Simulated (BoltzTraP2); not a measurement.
# Si: Seebeck coefficient across the gap

Si in the cubic space group Fd3̄m; a = 5.427 Å. Bands from the unnamed code with LDA, interpolated and summed by BoltzTraP2 with a constant relaxation time.

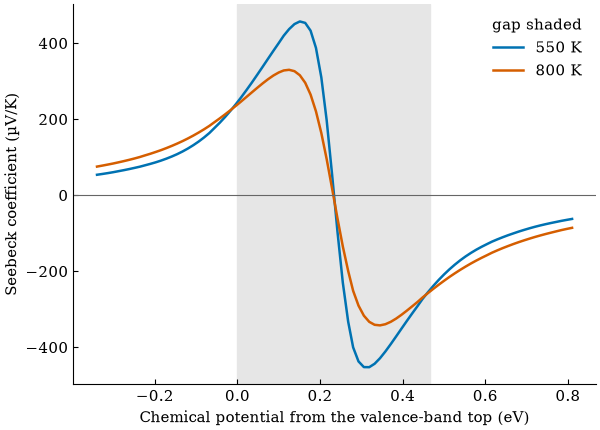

At 550 K S reaches 457 µV/K on the hole side of the gap and −453 µV/K on the electron side. It passes through zero at 0.23 eV, where the parts of holes and electrons cancel, close to the middle of the gap. The rule of Goldsmid and Sharp, E_g ≈ 2e|S|T at the largest |S|, gives 0.50 eV; the gap of these bands is 0.47 eV. LDA tends to make gaps too small, and the peaks with them.

The crystal structure behind this run, an ordinary form of Si, was measured under non-ambient conditions.

Unless a measurement is named, the values are calculated.

Measured cost of this study's runs, whether or not they are used above (LDA, Si, 2 atoms), all on 4 threads of Intel Xeon Platinum 8559C (Emerald Rapids), shared host:

| program | run | k-mesh | cutoff | dense mesh | wall time |
| --- | --- | --- | --- | --- | --- |
| unnamed code | SCF | 12×12×12 | 420 eV | – | 0.42 s |
| unnamed code | SCF, dense-mesh levels and bands, from a saved state | 12×12×12 | 420 eV | 22×22×22 | 1.1 s |
| BoltzTraP2 | BoltzTraP2 interpolation and integration | – | – | 22×22×22 | 9.5 s |
